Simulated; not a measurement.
# NaCrO2 (R-3m): phonons up a ladder of methods, part 5 of 5

Aim: how much do the phonons of NaCrO2 (R-3m) hang on the functional and the potentials, and what does each cost?

DFT PBEsol, scalar-relativistic, plane waves, PAW; PAW set soft_1 (the session's first sound run).

So far, highest optical mode at the zone centre (no LO-TO term) (cm⁻¹): step 10 (phonons at this level, level PBEsol, PAW; PAW set soft 1) 554; step 12 (phonons at this level, level PBEsol+U, PAW; PAW set soft 1, U eff Cr: 3.7 eV) 561.

## (14) Phonons at this level, level LDA, PAW; PAW set soft 1

Level of this step: DFT LDA, scalar-relativistic, plane waves, PAW; PAW set soft_1.

Phonons at this level's own cell.

The input, input.yaml:

```yaml
crystal:
  lattice:
    - [2.9415925642, 0.0, 0.0]
    - [0.0, 4.9387525055, -0.034818652]
    - [1.4707962821, 0.7875407173, 5.227060012]
  atoms:
    - { symbol: Na, position: [0.25, 0.75, 0.5] }
    - { symbol: Na, position: [0.75, 0.25, 0.5] }
    - { symbol: Cr, position: [0.0, 0.0, 0.0], spin: 2.41 }
    - { symbol: Cr, position: [0.5, 0.5, 0.0], spin: -2.41 }
    - { symbol: O, position: [0.6006858006, 0.8691214678, 0.7986283988] }
    - { symbol: O, position: [0.1006858006, 0.3691214678, 0.7986283988] }
    - { symbol: O, position: [0.8993141994, 0.6308785322, 0.2013716012] }
    - { symbol: O, position: [0.3993141994, 0.1308785322, 0.2013716012] }
kpoints:
  mp_grid: { grid: [8, 6, 8] }
hamiltonian:
  xc: lda
  pseudopotentials: { kind: paw, paw: { folder: soft_1 }, xc_functional: pbe }
scf:
  occupations: { method: gaussian, width: 0.02 }
output:
  eigenvalues: true
  populations: true
magnetization:
  spin_polarized: true
phonons:
  method: dfpt
  dielectric: true
  rigid_motions: translations
```

On the command line:

```sh
> dft run input.yaml --threads 8 --pin off --max-ram 16384MiB --backend cpu --events-out ev --progress --plain --runs-dir out
```

Numbers of over 12 decimals in the logs are rounded to 6 here.

Output:

```text
[...]
Crystal: 8 atoms, lattice volume = 76.018 Å³
Basis set: ecut = 420 eV, 1483 PW (Γ), exchange–correlation on 40×72×80 points (8 copies of the dense FFT grid, shifted against one another)
Bands: 46, of which v1, the nominal top of the filled ones, is band 35 counted from 1 (34 counted from 0)
Symmetry: 4 space group operations
[...]
576.96      1             0.0000
        645.83      1            13.0412
--- Löwdin populations: 8 sites ---
  site symbol       q [e]    m [muB]
     0     Na      8.2647    -0.0000
     1     Na      8.2647    -0.0000
     2     Cr     12.9809     2.6031
     3     Cr     12.9809    -2.6031
     4      O      6.8056     0.0175
     5      O      6.8056    -0.0175
     6      O      6.8056    -0.0175
     7      O      6.8056     0.0175
  spilling = 0.004089 (of n_electrons = 70.000000)
[key lines of the parts left out:]
SCF converged after 5 iterations
Magnetization: 0.0000 μB (35.0000 up, 35.0000 down)
Free energy (F): -11805.713371 eV
Fermi energy:    11.975979 eV
```

Run time: 8.7 min. Hardware: 8 threads of Intel Xeon at 2.70GHz, shared host; peak memory 4.8 GiB.

Without the LO-TO term. Patterns of degenerate modes are one choice out of their space. Modes at Γ, with each element's share of the kinetic energy:

```
mode  frequency (cm⁻¹)  Na %  Cr %  O %
   1               0.0    21    49   30
   2               0.0    21    49   30
   3               0.0    21    49   30
   4             164.0     0    79   21
   5             169.4     0    69   31
   6             201.7    77    20    3
   7             204.9    97     0    3
   8             207.3    77    20    3
   9             256.2    98     0    2
  10             277.1     0    96    4
  11             307.0    98     0    2
  12             325.4    78    12   10
  13             451.5     0     0  100
  14             455.9     3     0   97
  15             456.4     0    21   79
  16             461.6     2    31   67
  17             463.2     0     0  100
  18             470.3     2    33   66
  19             475.6     0     5   95
  20             475.8     2     0   98
  21             511.2     0    30   70
  22             560.5     2     0   98
  23             573.6     0    38   61
  24             577.0     0     0  100
```

The highest optical mode at the zone centre (no LO-TO term) is 577.0 cm⁻¹, +22.5 cm⁻¹ against the base run, at a volume -4.7 % from the base. Acoustic zeros apart, the lowest mode solved is real, 164 cm⁻¹.

## (15) Comparing the runs

Times are for 8 threads of Intel Xeon at 2.70GHz, shared host. The runs compared:

```
no.                          level  highest optical mode at the zone centre (no LO-TO term) (cm⁻¹)  volume per atom (Å³)  lowest optical zone-centre mode (cm⁻¹)     time  memory (GiB)
  1    PBEsol, PAW; PAW set soft_1                                                           554.4                 9.969                                   187.5   31 min           6.8
  2  PBEsol+U, PAW; PAW set soft_1                                                           560.7                 10.23                                   185.1  9.8 min           7.9
  3       LDA, PAW; PAW set soft_1                                                           577.0                 9.502                                     164  8.7 min           4.8
```

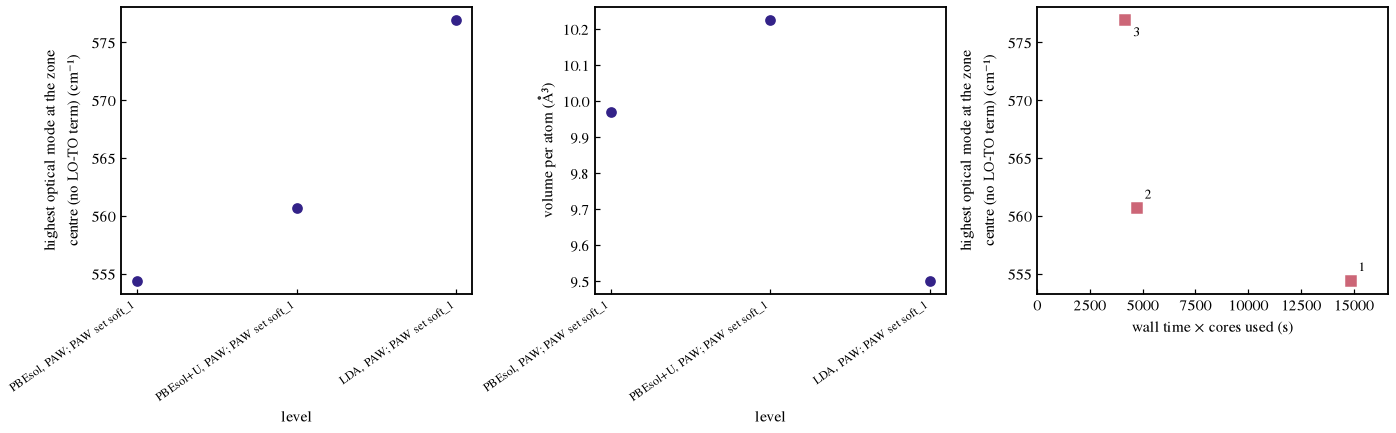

The series as plots; the last panel sets the first result against cost, with the runs numbered as in the table.

## (16) The ladder

All rungs together, with their cost.

Cost is the CPU time of the rung's last relaxation and its phonon run, which differ in method or in what they compute, so the costs are not like for like. Ladder, by row:

```
                        level  volume (Å³/atom)  gap on mesh (eV)  highest optical mode at Γ (cm⁻¹)  lowest solved mode, acoustic zeros apart (cm⁻¹)  highest frequency (cm⁻¹)  zero-point energy (eV/cell)  mean ε∞  core-minutes
  PBEsol, PAW; PAW set soft_1             9.969             1.503                             554.4                                            187.5                         –                            –    5.276         209.3
PBEsol+U, PAW; PAW set soft_1             10.23             3.138                             560.7                                            185.1                         –                            –    4.302          70.6
     LDA, PAW; PAW set soft_1             9.502              1.04                               577                                              164                         –                            –     6.03          63.8
```

## (17) Outcome

| Quantity | Value |
| --- | --- |
| highest optical mode at the zone centre (no LO-TO term), PBEsol, PAW; PAW set soft_1 | 554 cm⁻¹ |
| highest optical mode at the zone centre (no LO-TO term), PBEsol+U, PAW; PAW set soft_1 | 561 cm⁻¹ |
| highest optical mode at the zone centre (no LO-TO term), LDA, PAW; PAW set soft_1 | 577 cm⁻¹ |

**Reading.** Across the rungs the highest optical mode at the zone centre (no LO-TO term) spans 554 cm⁻¹ (PBEsol, PAW; PAW set soft_1) to 577 cm⁻¹ (LDA, PAW; PAW set soft_1), a spread of 4.1 % of the base value, while the cell spans 9.50 (LDA, PAW; PAW set soft_1) to 10.23 Å³/atom (PBEsol+U, PAW; PAW set soft_1). The phonon runs cost from 56 min (LDA, PAW; PAW set soft_1) to 3.5 h (PBEsol, PAW; PAW set soft_1) of CPU time. The rungs differ in method, mesh or in what they compute (field response, Raman tensors), so these times are not like for like. The lowest optical mode at Γ spans 164 cm⁻¹ (LDA, PAW; PAW set soft_1) to 188 cm⁻¹ (PBEsol, PAW; PAW set soft_1). The magnetic order is imposed (antiferromagnetic, q = (0, 0, 0.5), in the reciprocal basis of the primitive cell) and the runs use its cell of 8 atoms, a multiple of the chemical cell, so that Γ here also holds zone-boundary modes of the chemical cell; it can lower the symmetry of the database entry. The magnetic state is the one that the run reached from its starting moments; a lower one was not ruled out. The PAW files were made for PBE and serve the other functionals too. A phonon run warned that its eigensolver left some bands unconverged in a pass. These are harmonic frequencies at zero temperature: anharmonic shifts, linewidths and thermal expansion are left out.

[Logs are printed without paths, hosts, clocks, repeated set-up lines and the standing remarks that a program may print on its own settings, such as how far it seeks lower states.]

[Hosts, paths, dates, database ids (printed as entryN), source tags and the programs' standing remarks are cut or masked in the printed files.]
